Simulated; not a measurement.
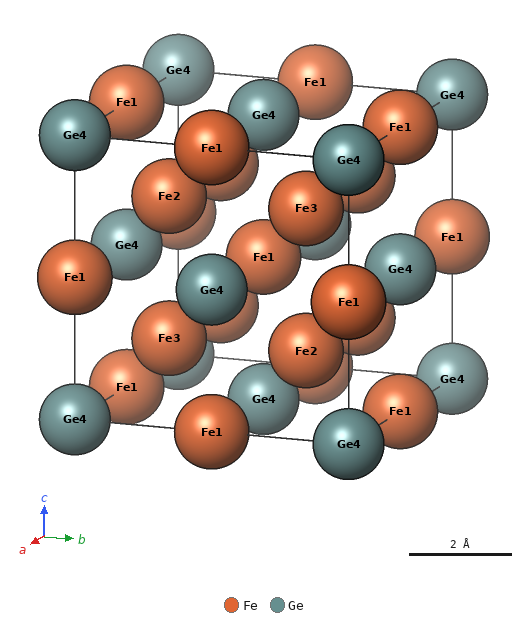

The input geometry (spheres-only view of the cell 4 times as large as that of the calculation, set on its symmetry axes, seen slightly off an axis; atoms are numbered from 1 in the order of the input).

Single-point calculation of Fe3Ge (part 1 of 2)

- system: Fe3Ge (Fm-3m, 4 atoms in the cell)
- method: DFT, PBEsol, plane waves, PAW, spin-polarised

The structure derives from a Materials Project entry. Figures and captions count atoms from 1; the log counts them from 0 in places.

### Output
```
Engine: dft, aarch64-unknown-linux-gnu
Pseudopotentials: kind: paw
Pseudopotential: Fe, paw, valence charge 16, recommended cutoff 420 eV (normal), Fe.paw
Pseudopotential: Ge, paw, valence charge 14, recommended cutoff 420 eV (normal), Ge.paw
Functional definition: PBEsol
  exchange = pbesol_x
  correlation = pbesol_c
Crystal: 4 atoms, lattice volume = 47.556 Å³
Basis set: ecut = 420 eV, 941 PW (Γ), exchange–correlation on 90×90×90 points (27 copies of the dense FFT grid, shifted against one another)
Bands: 42, of which v1, the nominal top of the filled ones, is band 31 counted from 1 (30 counted from 0)
Symmetry: 48 space group operations
Space group: Fm-3m (ITA 225), of the structure as read, at distance tolerance 3.6e-5 Å
Magnetic group: BNS 225.116 (UNI 1618), of the structure as read, at distance tolerance 3.6e-5 Å
k-points: 47 of 1000
Non-local potential: Fe, projectors of the file, l = 0: 3, l = 1: 2, l = 2: 3, l = 3: 1
Non-local potential: Ge, projectors of the file, l = 0: 2, l = 1: 2, l = 2: 3, l = 3: 1
PAW form: soft (Blöchl's): semilocal exchange-correlation on the pseudo side does not see the compensation charge
PAW frozen core: Fe, regenerated for the run's functional, and the local potential with it (the file was generated under x = pbe(κ = 0.804, μ = 0.2195149727645171), c = pbe(β = 0.06672455060314922))
PAW frozen core: Ge, regenerated for the run's functional, and the local potential with it (the file was generated under x = pbe(κ = 0.804, μ = 0.2195149727645171), c = pbe(β = 0.06672455060314922))
PAW one-centre angular grid: Fe, 590 points (default); XC on 64 Gauss nodes
PAW one-centre angular grid: Ge, 590 points (default); XC on 64 Gauss nodes
Initial density: superposition of atomic densities (chi_scale 0.1, normalization cell)
Starting moments: Σ|m| = 7.5 μB on 3 of 4 sites
Initial wavefunctions: pseudopotential atomic-orbital guess
Functional: x = pbesol(κ = 0.804, μ = 0.12345679012345678), c = pbesol(β = 0.046)
SCF iter   1: F=—  HF=-17599.186312 eV  |F-HF|=—  |Δ(HF+E_count)|=         —  Δρ=7.93e-2 (↑7.93e-2 ↓5.45e-2)  dr2=2.91e0  dr2_m=9.53e-1  M=5.899 μB ∫|m|=6.120 μB  β_m=0.30  ethr=3.10e-3  ⟨swp⟩=5.1  Hψ=12704  notcnv=0  defer=27
Mixer restart at iter 1: flushing history
preconditioner: auto → Kerker (q_TF=auto, 2.852 Å⁻¹)  [metal: Δε(μ)=0.007 eV  Ē_g=13.190 eV  σ=0.050 eV  W_gap=0.08  n_scr=14 (ndim 8)  ℏωp=33.2 eV  f_vac=0.000  D(μ)=4.61/eV (n_scr^D=58)]
spin=Collinear: Kerker preconditioning applied to the charge; magnetization (m = ρ↑ − ρ↓) channel mixes plain (no charge-response kernel on spin).
SCF iter   2: F=—  HF=-17598.376092 eV  |F-HF|=—  |Δ(HF+E_count)|=   8.10e-1  Δρ=3.29e-2 (↑2.31e-2 ↓3.29e-2)  dr2=4.22e-1  dr2_m=2.30e-1  M=6.303 μB ∫|m|=6.570 μB  β_m=0.37  ethr=3.10e-3  ⟨swp⟩=2.2  Hψ=5961  notcnv=0  defer=293
SCF iter   3: F=—  HF=-17599.507452 eV  |F-HF|=—  |Δ(HF+E_count)|=    1.13e0  Δρ=2.01e-2 (↑1.51e-2 ↓2.01e-2)  dr2=2.46e-1  dr2_m=9.37e-2  M=6.245 μB ∫|m|=6.566 μB  β_m=0.67  ethr=6.80e-4  ⟨swp⟩=2.0  Hψ=4678  notcnv=0  defer=294
SCF iter   4: F=—  HF=-17600.552456 eV  |F-HF|=—  |Δ(HF+E_count)|=    1.05e0  Δρ=1.31e-2 (↑7.30e-3 ↓1.31e-2)  dr2=1.15e-1  dr2_m=3.39e-2  M=5.937 μB ∫|m|=6.333 μB  β_m=0.83  ethr=3.97e-4  ⟨swp⟩=3.0  Hψ=7259  notcnv=0  defer=293
SCF iter   5: F=—  HF=-17600.581835 eV  |F-HF|=—  |Δ(HF+E_count)|=         —  Δρ=1.91e-2 (↑1.91e-2 ↓5.35e-3)  dr2=7.79e-2  dr2_m=5.48e-2  M=5.622 μB ∫|m|=6.034 μB  β_m=0.83  ethr=1.85e-4  ⟨swp⟩=2.9  Hψ=7365  notcnv=0  defer=292
Mixer restart at iter 5: flushing history
SCF iter   6: F=—  HF=-17600.588344 eV  |F-HF|=—  |Δ(HF+E_count)|=   6.51e-3  Δρ=1.21e-2 (↑1.21e-2 ↓7.24e-3)  dr2=1.24e-1  dr2_m=2.95e-3  M=5.694 μB ∫|m|=6.099 μB  β_m=0.67  ethr=1.26e-4  ⟨swp⟩=3.0  Hψ=8323  notcnv=0  defer=295
SCF iter   7: F=—  HF=-17600.559854 eV  |F-HF|=—  |Δ(HF+E_count)|=   2.85e-2  Δρ=4.41e-3 (↑4.41e-3 ↓2.26e-3)  dr2=1.67e-3  dr2_m=4.62e-3  M=5.615 μB ∫|m|=6.021 μB  β_m=0.83  ethr=1.26e-4  ⟨swp⟩=2.8  Hψ=7771  notcnv=0  defer=295
SCF iter   8: F=—  HF=-17600.560795 eV  |F-HF|=—  |Δ(HF+E_count)|=   9.41e-4  Δρ=1.76e-3 (↑1.72e-3 ↓1.76e-3)  dr2=7.05e-4  dr2_m=1.05e-3  M=5.583 μB ∫|m|=5.988 μB  β_m=0.68  ethr=2.70e-6  ⟨swp⟩=2.0  Hψ=7060  notcnv=0  defer=297
SCF iter   9: F=—  HF=-17600.559224 eV  |F-HF|=—  |Δ(HF+E_count)|=   1.57e-3  Δρ=8.11e-4 (↑5.77e-4 ↓8.11e-4)  dr2=9.22e-5  dr2_m=1.76e-4  M=5.565 μB ∫|m|=5.969 μB  β_m=0.84  ethr=1.14e-6  ⟨swp⟩=2.0  Hψ=5650  notcnv=0  defer=295
SCF iter  10: F=—  HF=-17600.559314 eV  |F-HF|=—  |Δ(HF+E_count)|=   8.99e-5  Δρ=8.59e-4 (↑8.59e-4 ↓4.70e-4)  dr2=8.00e-5  dr2_m=1.64e-4  M=5.531 μB ∫|m|=5.935 μB  β_m=0.85  ethr=1.49e-7  ⟨swp⟩=2.0  Hψ=6818  notcnv=0  defer=296
SCF iter  11: F=—  HF=-17600.559280 eV  |F-HF|=—  |Δ(HF+E_count)|=   3.39e-5  Δρ=3.13e-4 (↑3.13e-4 ↓2.06e-4)  dr2=9.66e-5  dr2_m=2.08e-6  M=5.525 μB ∫|m|=5.929 μB  β_m=0.74  ethr=1.29e-7  ⟨swp⟩=2.0  Hψ=6927  notcnv=0  defer=295
SCF iter  12: F=—  HF=-17600.559266 eV  |F-HF|=—  |Δ(HF+E_count)|=   1.46e-5  Δρ=1.56e-4 (↑8.13e-5 ↓1.56e-4)  dr2=5.08e-6  dr2_m=5.28e-6  M=5.519 μB ∫|m|=5.923 μB  β_m=0.87  ethr=1.29e-7  ⟨swp⟩=2.0  Hψ=4962  notcnv=0  defer=295
SCF iter  13: F=—  HF=-17600.559269 eV  |F-HF|=—  |Δ(HF+E_count)|=   3.04e-6  Δρ=9.54e-5 (↑3.13e-5 ↓9.54e-5)  dr2=2.18e-6  dr2_m=1.60e-6  M=5.508 μB ∫|m|=5.912 μB  β_m=0.93  ethr=8.20e-9  ⟨swp⟩=2.0  Hψ=5447  notcnv=0  defer=295
SCF iter  14: F=—  HF=-17600.559270 eV  |F-HF|=—  |Δ(HF+E_count)|=   6.35e-7  Δρ=1.48e-5 (↑1.45e-5 ↓1.48e-5)  dr2=4.84e-8  dr2_m=7.75e-8  M=5.499 μB ∫|m|=5.903 μB  β_m=0.97  ethr=3.51e-9  ⟨swp⟩=2.0  Hψ=5764  notcnv=0  defer=295
SCF iter  15: F=—  HF=-17600.559270 eV  |F-HF|=—  |Δ(HF+E_count)|=   4.48e-8  Δρ=9.74e-6 (↑8.79e-6 ↓9.74e-6)  dr2=1.34e-7  dr2_m=2.83e-9  M=5.500 μB ∫|m|=5.904 μB  β_m=0.98  ethr=7.81e-11  ⟨swp⟩=2.0  Hψ=6057  notcnv=0  defer=295
SCF iter  16: F=—  HF=-17600.559270 eV  |F-HF|=—  |Δ(HF+E_count)|=   5.11e-9  Δρ=7.51e-6 (↑5.84e-6 ↓7.51e-6)  dr2=5.16e-9  dr2_m=1.84e-8  M=5.500 μB ∫|m|=5.904 μB  β_m=0.99  ethr=7.81e-11  ⟨swp⟩=2.0  Hψ=4982  notcnv=0  defer=295
SCF iter  17: F=-17600.559270 eV  HF=-17600.559270 eV  |F-HF|=2.14e-8  |Δ(HF+E_count)|=  4.66e-10  Δρ=5.05e-6 (↑1.88e-6 ↓5.05e-6)  dr2=2.26e-8  dr2_m=1.20e-9  M=5.500 μB ∫|m|=5.904 μB  ethr=8.33e-12  ⟨swp⟩=9.3  Hψ=23368  notcnv=0
SCF 1 converged in 17 iterations: F = -17600.559270 eV  dr2 = 2.26e-8
  greatest PAW one-centre occupation: 1.002 electrons in one spin orbital (limit 2), on the Fe atom at site 0 (counted from 0), in its partial waves of l = 1
```

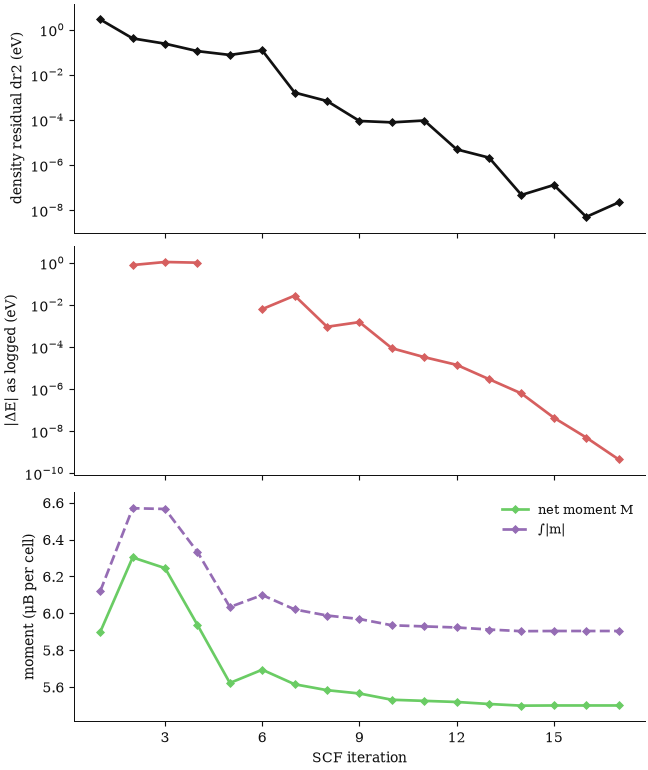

Convergence of the self-consistent field: density residual dr2, size of the energy change and magnetic moment against the SCF iteration. The residual falls unevenly and jumps up by a factor of two or more 2 times on the way down. The net moment goes from 5.9 to 5.5 μB per cell.

```
SCF converged after 17 iterations
Magnetization: 5.5002 μB (33.7501 up, 28.2499 down)
Absolute magnetization: 5.9045 μB (∫|ρ↑−ρ↓|, with the PAW one-centre terms)
Spin contamination: 0.0864 ħ² per cell (⟨S²⟩ above its minimum at these occupations)
Per-site moments (μB) at R_I (Å): [(2.5703039068504587, 1.0272612586982353), (1.5383056827728554, 1.0272612586982355), (1.538305682772856, 1.0272612586982353), (-0.05240384090668271, 1.0272612586982353)]
Free energy (F): -17600.559270 eV
Harris-Foulkes:  -17600.559270 eV  (|F-HF|=2.14e-8)
Internal energy: -17600.553607 eV  (E = F + TS)
E sigma→0 (E₀):  -17600.556438 eV
Entropy (-TS):   -0.005662 eV (-1.416 meV/atom)
Fermi energy:    18.032514 eV
--- Per-component energies (eV) ---
  E_band       = -678.984478
  E_kinetic    = 1170.017303
  E_local      = -8140.160222  (includes V_loc(G=0)·N_el)
  E_nonlocal   = 1083.521233
  E_hartree    = 3470.431856
  E_xc         = -427.602739
  E_vxc        = -520.841780  (∫ρ·V_xc dr)
  E_paw        = -5987.907902  (= ΣΔE_a)
  E_vpaw       = -1212.384621  (= ΣTr[D̂ρ^β])
  E_aug_tail   = 0.002750  (compensation charges beyond the density's cutoff)
  E_ewald      = -8770.311427
  E_core_change = 1.455541  (= ΣΔE_core)
  E_smearing   = -0.005662  (= −TS)
  E_closure    = -0.000000  (closes the sum)
  Σ components = -17600.559270   (vs F -17600.559270, Δ=0.00e0)
--- Forces (eV/Å), atoms counted from 1 ---
  atom   1  Fe     0.00000000    -0.00000000     0.00000000
  atom   2  Fe     0.00000000     0.00000000    -0.00000000
  atom   3  Fe    -0.00000000     0.00000000     0.00000000
  atom   4  Ge    -0.00000000    -0.00000000     0.00000000
  max |Σ_I F_I| component: 2.31e-17 eV/Å
--- Stress (GPa, compression-positive) ---
      -11.682084       0.000000       0.000000
        0.000000     -11.682084       0.000000
        0.000000       0.000000     -11.682084
  P = ⅓ Tr σ = -11.6821 GPa (-116.821 kbar)
--- Band table (eV; the first three rows and the last of 94) ---
  k-point 0 ↑: bands = ["-70.2611", "-69.2018", "-69.1898", "-36.4506", "-36.4506", "-36.4506", "-35.4327", "-35.4327", "-35.4327", "-35.3767", "-35.3767", "-35.3767", "-6.4807", "-6.4807", "-6.4807", "-6.4553", "-6.4553", "6.0954", "13.7711", "13.7711", "13.7937", "13.7937", "13.7937", "14.9044", "14.9044", "14.9044", "16.7030", "16.7030", "17.2893", "17.2893", "17.2893", "17.5511", "17.5511", "20.0627", "21.8790", "21.8790", "21.8790", "23.6571", "23.6571", "23.6571", "26.2432", "26.2432"]
  k-point 1 ↑: bands = ["-70.2609", "-69.2016", "-69.1901", "-36.4510", "-36.4510", "-36.4506", "-35.4312", "-35.4312", "-35.4303", "-35.3795", "-35.3779", "-35.3779", "-6.4809", "-6.4805", "-6.4805", "-6.4550", "-6.4550", "6.2223", "13.5469", "13.5469", "13.6081", "14.1084", "14.1084", "14.8752", "14.8940", "14.8940", "16.6878", "16.6878", "17.1157", "17.1869", "17.1869", "17.5596", "17.5596", "20.0082", "21.6591", "21.7549", "21.7549", "23.5166", "23.7372", "23.7372", "26.1861", "26.1861"]
```

Time and hardware: the run behind this (4 atoms in its input) needed 7.2 s of wall time on 4 threads of Arm Neoverse V2, with a peak memory of 0.54 GiB. Command: `dft run input.yaml --threads 4 --pin off --max-ram 9216MiB --backend cpu --events-out ev --progress --plain --runs-dir out`. The host was shared, so the time is rough. The program was a development build.
